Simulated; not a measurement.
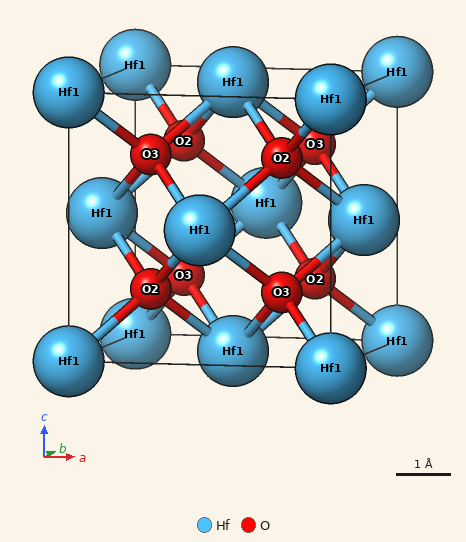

**Figure 1.** The input geometry (ball-and-stick view of the cell 4 times as large as that of the calculation, set on its symmetry axes, seen slightly off an axis; atoms are numbered from 1 in the order of the input). Near neighbours in the crystal (not all of them lie inside the picture): Hf has 8 O at 2.19 Å; O has 4 Hf at 2.19 Å.

# Single-point calculation of HfO2

HfO2 (3 atoms in the cell), computed with DFT, PBE, plane waves, PAW, no spin polarisation.

The structure derives from an entry of the Crystallography Open Database. The geometry comes from this level: r2SCAN. It belongs to a series of runs on one base structure; here: drawn settings. Figures and captions count atoms from 1; the log counts them from 0 in places.

### Input
```yaml
crystal:
  lattice:
    - [0.0, 2.5291823181, 2.5291823181]
    - [2.5291823181, 0.0, 2.5291823181]
    - [2.5291823181, 2.5291823181, 0.0]
  atoms:
    - { symbol: Hf, position: [0.0, 0.0, 0.0] }
    - { symbol: O, position: [0.25, 0.25, 0.25] }
    - { symbol: O, position: [0.75, 0.75, 0.75] }
kpoints:
  mp_grid: { grid: [6, 6, 6] }
hamiltonian:
  xc: pbe
scf:
  occupations: { method: fixed }
output:
  optics:
    e_range: [2, 30]
    de: 0.1
    sigma: 0.03
    scissors: 0
    scheme: gaussian
    bands: { spectra_wanted_up_to: 30 }
  write_density: true
  write_potential: true
  elf: true
  volumetric_format: npy
```

Run on 4 threads of Arm Neoverse V1, 24 GiB of memory available, shared host.

Run as:
```bash
dft run input.yaml --threads 4 --pin off --max-ram 3686MiB --backend cpu --events-out ev --progress --plain --runs-dir out
```

### The program's output
```
Engine: dft, aarch64-unknown-linux-gnu
Pseudopotentials: kind: paw
Pseudopotential: Hf, paw, valence charge 26, recommended cutoff 420 eV (normal), Hf.paw
Pseudopotential: O, paw, valence charge 6, recommended cutoff 420 eV (normal), O.paw
Functional definition: PBE
  parameter kappa = 0.804
  parameter beta = 0.06672455060314922
  exchange = pbe_x(kappa = kappa, mu = beta*pi^2/3)
  correlation = pbe_c(beta = beta)
Crystal: 3 atoms, lattice volume = 32.357 Å³
Basis set: ecut = 420 eV, 609 PW (Γ)
Bands: 23, of which v1, the nominal top of the filled ones, is band 19 counted from 1 (18 counted from 0)
Symmetry: 48 space group operations
Space group: Fm-3m (ITA 225), of the structure as read, at distance tolerance 3.2e-5 Å
k-points: 16 of 216
Non-local potential: Hf, projectors of the file, l = 0: 3, l = 1: 2, l = 2: 2, l = 3: 3
Non-local potential: O, projectors of the file, l = 0: 2, l = 1: 2, l = 2: 1
PAW form: soft (Blöchl's): semilocal exchange-correlation on the pseudo side does not see the compensation charge
PAW one-centre angular grid: Hf, 590 points (default); XC on 64 Gauss nodes
PAW one-centre angular grid: O, 110 points (default); XC on 64 Gauss nodes
Initial density: superposition of atomic densities (neutral atoms: chi_scale 0, normalization atom), corrected by the library's trained network
Initial wavefunctions: pseudopotential atomic-orbital guess
Functional: x = pbe(κ = 0.804, μ = 0.2195149727645171), c = pbe(β = 0.06672455060314922)
SCF iter   1: F=—  HF=-16861.395302 eV  |F-HF|=—  |Δ(HF+E_count)|=         —  Δρ=2.47e-3  dr2=1.38e-3  ethr=1.77e-3  ⟨swp⟩=4.1  Hψ=1201  notcnv=0  defer=32
preconditioner: auto → none  [insulator: Δε(μ)=3.820 eV  Ē_g=18.316 eV  n_scr=14 (ndim 8)  ℏωp=39.2 eV  f_vac=0.062  ε∞_Penn≈5.6]
SCF iter   2: F=—  HF=-16861.396269 eV  |F-HF|=—  |Δ(HF+E_count)|=   9.67e-4  Δρ=1.83e-3  dr2=7.28e-4  ethr=3.64e-6  ⟨swp⟩=2.0  Hψ=793  notcnv=0  defer=32
SCF iter   3: F=—  HF=-16861.396216 eV  |F-HF|=—  |Δ(HF+E_count)|=   5.27e-5  Δρ=7.23e-4  dr2=6.72e-5  ethr=1.91e-6  ⟨swp⟩=2.0  Hψ=599  notcnv=0  defer=32
SCF iter   4: F=—  HF=-16861.396407 eV  |F-HF|=—  |Δ(HF+E_count)|=   1.91e-4  Δρ=9.21e-5  dr2=2.05e-6  ethr=1.77e-7  ⟨swp⟩=2.0  Hψ=653  notcnv=0  defer=29
SCF iter   5: F=—  HF=-16861.396397 eV  |F-HF|=—  |Δ(HF+E_count)|=   1.03e-5  Δρ=5.48e-5  dr2=6.65e-7  ethr=5.39e-9  ⟨swp⟩=2.0  Hψ=629  notcnv=0
SCF iter   6: F=—  HF=-16861.396397 eV  |F-HF|=—  |Δ(HF+E_count)|=   1.10e-7  Δρ=2.75e-5  dr2=1.30e-7  ethr=1.75e-9  ⟨swp⟩=2.4  Hψ=507  notcnv=0
SCF iter   7: F=—  HF=-16861.396397 eV  |F-HF|=—  |Δ(HF+E_count)|=   2.08e-8  Δρ=9.94e-6  dr2=2.65e-8  ethr=3.42e-10  ⟨swp⟩=2.0  Hψ=650  notcnv=0
SCF iter   8: F=—  HF=-16861.396397 eV  |F-HF|=—  |Δ(HF+E_count)|=   5.88e-9  Δρ=3.83e-6  dr2=3.85e-9  ethr=6.96e-11  ⟨swp⟩=2.0  Hψ=400  notcnv=0
SCF iter   9: F=—  HF=-16861.396397 eV  |F-HF|=—  |Δ(HF+E_count)|=  9.17e-10  Δρ=4.19e-7  dr2=4.54e-11  ethr=1.01e-11  ⟨swp⟩=2.4  Hψ=596  notcnv=0
SCF iter  10: F=-16861.396397 eV  HF=-16861.396397 eV  |F-HF|=0.00e0  |Δ(HF+E_count)|=  7.28e-12  Δρ=2.60e-8  dr2=1.41e-13  ethr=1.00e-12  ⟨swp⟩=4.8  Hψ=1304  notcnv=0
SCF 1 converged in 10 iterations: F = -16861.396397 eV  dr2 = 1.41e-13
  greatest PAW one-centre occupation: 0.999 electrons in one spin orbital (limit 2), on the Hf atom at site 0 (counted from 0), in its partial waves of l = 3
```

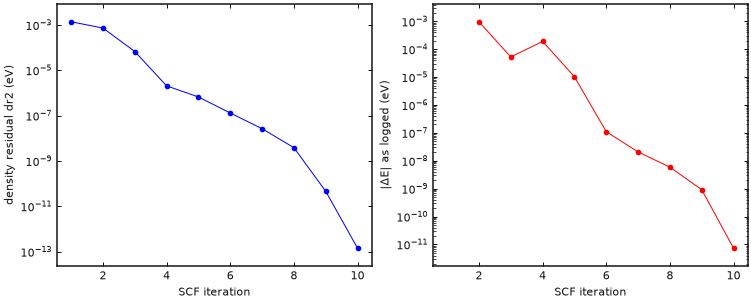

**Figure 2.** Convergence of the self-consistent field: density residual dr2 and size of the energy change against the SCF iteration. The residual falls at every step.

```
NSCF: frozen V_eff on 16 k-points
Optics k sum: 0 of 16 k-points
Optics k sum: 1 of 16 k-points
Optics k sum: 2 of 16 k-points
Optics k sum: 3 of 16 k-points
Optics k sum: 4 of 16 k-points
Optics k sum: 5 of 16 k-points
Optics k sum: 6 of 16 k-points
Optics k sum: 7 of 16 k-points
Optics k sum: 8 of 16 k-points
Optics k sum: 9 of 16 k-points
Optics k sum: 10 of 16 k-points
Optics k sum: 11 of 16 k-points
Optics k sum: 12 of 16 k-points
Optics k sum: 13 of 16 k-points
Optics k sum: 14 of 16 k-points
Optics k sum: 15 of 16 k-points
Optics k sum: 16 of 16 k-points
Optics k sum: 0 of 16 k-points
Optics k sum: 1 of 16 k-points
Optics k sum: 2 of 16 k-points
Optics k sum: 3 of 16 k-points
Optics k sum: 4 of 16 k-points
Optics k sum: 5 of 16 k-points
Optics k sum: 6 of 16 k-points
Optics k sum: 7 of 16 k-points
Optics k sum: 8 of 16 k-points
Optics k sum: 9 of 16 k-points
Optics k sum: 10 of 16 k-points
Optics k sum: 11 of 16 k-points
Optics k sum: 12 of 16 k-points
Optics k sum: 13 of 16 k-points
Optics k sum: 14 of 16 k-points
Optics k sum: 15 of 16 k-points
Optics k sum: 16 of 16 k-points
NSCF: frozen V_eff on 1 k-points
NSCF: frozen V_eff on 1 k-points
output.optics: what the bands over the 50 summed would add to eps1, eps2 and the energy-loss function is held between a lower and an upper bound (5 Lanczos steps). eps1, eps2 and their loss function (loss_summed_bands) are given on every row as the summed bands alone make them. Along an axis, on a row where the two bounds hold the loss function to about 1 % of the greater of itself and 0.5 % of |1/eps|, its cell (loss_completed) is given, with the completed eps1 and eps2 that it is formed of (a cell that is left empty reads nan in the table and null in the record). The two bounds hold it so along every axis on all 281 rows up to 30.000 eV. The run works to bound the rows up to 30.000 eV and no higher ones: a peak of the loss function over that energy may be left empty with no warning. To have the run work for it, set output.optics.bands.spectra_wanted_up_to to a higher energy. perfect_screening_sum, loss_f_sum_n_eff and, beside carriers, perfect_screening_limit are those of loss_summed_bands: over the bounded function the two sums would run over rows that are not all bounded, and lack what the bands left out lay past the top of the energy grid. Bounded is said of the bands left out alone, which are those that the basis at basis.ecutwfc holds: it says nothing of that cutoff, of the k-point mesh, of what the sum inside its cells errs by (eps2_relative_error), of the factors of all_electron_strengths, nor of how far the SCF is converged. The bands left out are taken at the k-points, and what their mean over the points' cells stands off that by is in neither bound: the run's estimate of it, which the test of a row counts in, is 0.04 % of |eps| at the most among the values given; where the mean stood off by over 0.5 % the points' spread read 0.1 to 3 times that
SCF converged after 10 iterations
Free energy (F): -16861.396397 eV
Harris-Foulkes:  -16861.396397 eV  (|F-HF|=0.00e0)
Internal energy: -16861.396397 eV  (E = F + TS)
E sigma→0 (E₀):  -16861.396397 eV
Fermi energy:    16.200047 eV
--- Per-component energies (eV) ---
  E_band       = 59.430379
  E_kinetic    = 772.957645
  E_local      = -5715.824556  (includes V_loc(G=0)·N_el)
  E_nonlocal   = -1147.135402
  E_hartree    = 2624.969440
  E_xc         = -448.171849
  E_vxc        = -455.391956  (∫ρ·V_xc dr)
  E_paw        = -7242.918357  (= ΣΔE_a)
  E_vpaw       = 1354.880768  (= ΣTr[D̂ρ^β])
  E_aug_tail   = 0.005006  (compensation charges beyond the density's cutoff)
  E_ewald      = -5705.278325
  E_smearing   = -0.000000  (= −TS)
  E_closure    = -0.000000  (closes the sum)
  Σ components = -16861.396397   (vs F -16861.396397, Δ=0.00e0)
--- Band table (eV; the first three rows and the last of 16) ---
  k-point 0: bands = ["-44.8010", "-13.3427", "-13.3427", "-13.3427", "-2.6201", "0.2654", "5.3128", "5.3128", "5.3128", "5.3812", "5.3812", "5.3812", "5.5922", "10.7616", "10.7616", "10.7616", "15.5797", "15.5797", "15.5797", "20.0976", "20.0976", "22.0372", "26.7186"]
  k-point 1: bands = ["-44.7973", "-13.4642", "-13.3560", "-13.3560", "-2.2623", "0.0256", "5.3184", "5.3184", "5.3201", "5.3714", "5.3714", "5.3815", "5.5156", "11.0281", "11.0281", "11.5010", "14.8271", "15.1136", "15.1136", "20.5544", "20.5544", "22.9763", "25.6668"]
  k-point 2: bands = ["-44.7900", "-13.6928", "-13.3822", "-13.3822", "-1.6028", "-0.3068", "5.3246", "5.3246", "5.3406", "5.3596", "5.3596", "5.3820", "5.4204", "11.5615", "11.5615", "12.8636", "13.6317", "14.5084", "14.5084", "20.9208", "20.9208", "23.1035", "25.7554"]
  k-point 15: bands = ["-44.7814", "-13.7418", "-13.5644", "-13.4743", "-0.7647", "-0.5540", "5.3370", "5.3409", "5.3435", "5.3476", "5.3504", "5.3613", "5.3846", "10.2588", "11.7613", "13.1371", "14.0802", "14.7059", "16.0460", "20.6823", "21.5890", "23.0779", "23.7482"]
```

### File rho_z.tsv
```
# z_ang	rho[e/angstrom^3]
# format = dft-planar-average/11
# lattice	0.000000000	2.529182318	2.529182318
# lattice	2.529182318	0.000000000	2.529182318
# lattice	2.529182318	2.529182318	0.000000000
# sites	3
# site	72	0.000000000	0.000000000	0.000000000
# site	8	1.264591159	1.264591159	1.264591159
# site	8	3.793773477	3.793773477	3.793773477
0.000000	2.637092e0
0.149033	2.514280e0
0.298067	2.198268e0
0.447100	1.805765e0
0.596134	1.441676e0
0.745167	1.155443e0
0.894201	9.435565e-1
1.043234	7.764659e-1
1.192268	6.269944e-1
1.341301	4.883983e-1
1.490335	3.754927e-1
1.639368	3.060023e-1
1.788402	2.836390e-1
1.937435	3.060023e-1
2.086469	3.754927e-1
2.235502	4.883983e-1
2.384536	6.269944e-1
2.533569	7.764659e-1
2.682603	9.435565e-1
2.831636	1.155443e0
2.980670	1.441676e0
3.129703	1.805765e0
3.278737	2.198268e0
3.427770	2.514280e0
```

### File v_z.tsv
```
# z_ang	v_es[eV]	v_tot[eV]
# format = dft-planar-average/11
# xc	pbe
# density_cutoff_ev	1680
# datasets	Hf=:simpson_from_first_knot:soft	O=:simpson_from_first_knot:soft
# lattice	0.000000000	2.529182318	2.529182318
# lattice	2.529182318	0.000000000	2.529182318
# lattice	2.529182318	2.529182318	0.000000000
# sites	3
# site	72	0.000000000	0.000000000	0.000000000
# site	8	1.264591159	1.264591159	1.264591159
# site	8	3.793773477	3.793773477	3.793773477
0.000000	6.545017e0	-8.189488e0
0.149033	6.122921e0	-8.536404e0
0.298067	5.441933e0	-8.929265e0
0.447100	5.121580e0	-8.787340e0
0.596134	5.371101e0	-7.965440e0
0.745167	6.314092e0	-6.359551e0
0.894201	7.914846e0	-4.071036e0
1.043234	9.966075e0	-1.246944e0
1.192268	1.217748e1	1.640967e0
1.341301	1.430595e1	4.185807e0
1.490335	1.623113e1	6.521640e0
1.639368	1.782171e1	8.450305e0
1.788402	1.853805e1	9.258910e0
1.937435	1.782171e1	8.450305e0
2.086469	1.623113e1	6.521640e0
2.235502	1.430595e1	4.185807e0
2.384536	1.217748e1	1.640967e0
2.533569	9.966075e0	-1.246944e0
2.682603	7.914846e0	-4.071036e0
2.831636	6.314092e0	-6.359551e0
2.980670	5.371101e0	-7.965440e0
3.129703	5.121580e0	-8.787340e0
3.278737	5.441933e0	-8.929265e0
3.427770	6.122921e0	-8.536404e0
```

### File optics_head.txt
```
# E[eV]	eps2_xx	eps2_yy	eps2_zz	eps2_xy	eps2_xz	eps2_yz	eps1_xx	eps1_yy	eps1_zz	eps1_xy	eps1_xz	eps1_yz	loss_summed_bands_xx	loss_summed_bands_yy	loss_summed_bands_zz	eps1_completed_xx	eps1_completed_yy	eps1_completed_zz	eps2_completed_xx	eps2_completed_yy	eps2_completed_zz	loss_completed_xx	loss_co
# format = dft-optics/6
# eps_inf(xx yy zz) = 5.475260 5.475260 5.475260
# eps_inf_bands = all
# eps_inf_summed_bands(xx yy zz) = 5.417153 5.417153 5.417153
# eps_inf_completed(xx yy zz) = 5.475260 5.475260 5.475260
# k_sum = mesh_cells
# eps2_relative_error = 0.0047
# eps_inf_relative_error = 0.0038
# f_sum_n_eff(xx yy zz) = 21.124059 21.124059 21.124059 of n_electrons = 38.000000
# f_sum_n_eff_momentum_only(xx yy zz) = 18.105671 18.105671 18.105671
# loss_f_sum_n_eff(xx yy zz) = 21.124517 21.124517 21.124517
# perfect_screening_sum(xx yy zz) = 0.815401 0.815401 0.815401
# perfect_screening_sum_on_rows(xx yy zz) = 0.815590 0.815590 0.815590
# the maxima of the summed bands' own loss function (the loss_summed_bands columns) are measured between the rows too: peak_sampling_summed_bands says what part of their heights the rows count for, and missed_extrema_summed_bands lists those of which they count for under four fifths, the half width
# peak_sampling_summed_bands_xx(least_part_sampled least_sampled_at_ev n_extrema n_missed) = 9.058692e-1 16.843686271595676 70 0
# peak_sampling_summed_bands_yy(least_part_sampled least_sampled_at_ev n_extrema n_missed) = 9.058692e-1 16.843686271595672 70 0
# peak_sampling_summed_bands_zz(least_part_sampled least_sampled_at_ev n_extrema n_missed) = 9.058692e-1 16.84368627159567 70 0
# peak_sampling_completed and missed_extrema_completed say the same of the loss function that is bounded in the bands left out (the loss_completed columns), of its maxima between two points that are bounded alone
# peak_sampling_completed_xx(least_part_sampled least_sampled_at_ev n_extrema n_missed) = 9.056014e-1 16.843320023834192 68 0
# peak_sampling_completed_yy(least_part_sampled least_sampled_at_ev n_extrema n_missed) = 9.056014e-1 16.84332002383419 68 0
# peak_sampling_completed_zz(least_part_sampled least_sampled_at_ev n_extrema n_missed) = 9.056014e-1 16.84332002383419 68 0
# n_bands = 50
# n_bands_set_by = photon_energy
# the loss_summed_bands columns' heights are not shown to be converged in n_bands (drawn for output.optics.bands)
# valid_up_to_ev = 45.407132
# least_direct_gap_ev = 3.803369e0 at k(fractional) = 0.000000 -0.500000 -0.500000, k_point = 12, channel = 0, bands = 18 19 (counted from 0)
# evaluated_top_ev = 110.800000
# all_electron_strengths = true
# band_completion = completed
# the eps1, eps2 and loss_summed_bands columns, and eps_inf_summed_bands or eps1_interband_at_0, are the summed bands' own on every row. eps_inf is eps_inf_completed where that is given along all three axes. loss_summed_bands is the loss function of that eps1 and eps2 (beside carriers the total's).
# response = whole
# tolerance = 0.01
# method = lanczos_chains
# lanczos_steps = 5
# chains_run = together
# ended_by = wanted_rows_settled
# boundable_up_to_ev = 45.407132
# wanted_up_to_ev = 30.000000
# the run works to bound the rows up to wanted_up_to_ev and no higher ones, so that a peak of the completed columns over that energy may read nan with no warning: a higher spectra_wanted_up_to under output.optics.bands (a deck at auto types it in the place of auto) has the run work for it too
# change_inside_cells = 0.0004 (estimated)
# the bands left out are taken at the k-points, and what their mean over the points' cells stands off that by is in neither bound: this much, as a part of |eps| at the most among the values given, which the test of a row counts in (under method = linear_solves it holds an estimate of how far a sum a
# bound_at_0(xx yy zz) = bounded bounded bounded
# rows_by_bound_xx(bounded bounds_too_wide limited_by_band_error limited_by_mesh_spread above_boundable_range not_finite) = 281 0 0 0 0 0
# rows_by_bound_yy(bounded bounds_too_wide limited_by_band_error limited_by_mesh_spread above_boundable_range not_finite) = 281 0 0 0 0 0
# rows_by_bound_zz(bounded bounds_too_wide limited_by_band_error limited_by_mesh_spread above_boundable_range not_finite) = 281 0 0 0 0 0
# bounded_ranges_ev_xx = 2.000000-30.000000
# bounded_ranges_ev_yy = 2.000000-30.000000
# bounded_ranges_ev_zz = 2.000000-30.000000
```

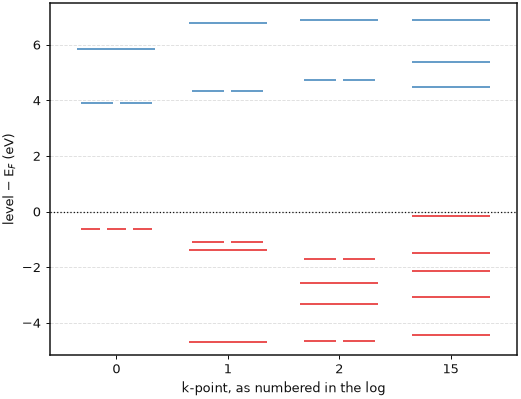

**Figure 3.** Kohn–Sham levels near the Fermi level (dotted) at the few k-points that the log prints; levels within 0.02 eV of each other stand side by side. Among these points the highest filled and lowest empty levels are 4.05 eV apart; the gap on the full mesh, 3.80 eV, has an edge at a point that isn't printed.

### Results in brief

- outcome: converged
- space group (tolerance 0.01 Å): Fm-3m (225)
- electrons treated: 38
- free energy: −16861.3964 eV
- Fermi energy: 16.200 eV
- gap on the k-point mesh: 3.80 eV
- wall time: 5.6 s (CPU time 19 s)
- peak memory: 0.62 GiB

### Remarks

Settings chosen away from the usual ones: drawn settings. Spin–orbit coupling is left out, which matters for Hf.
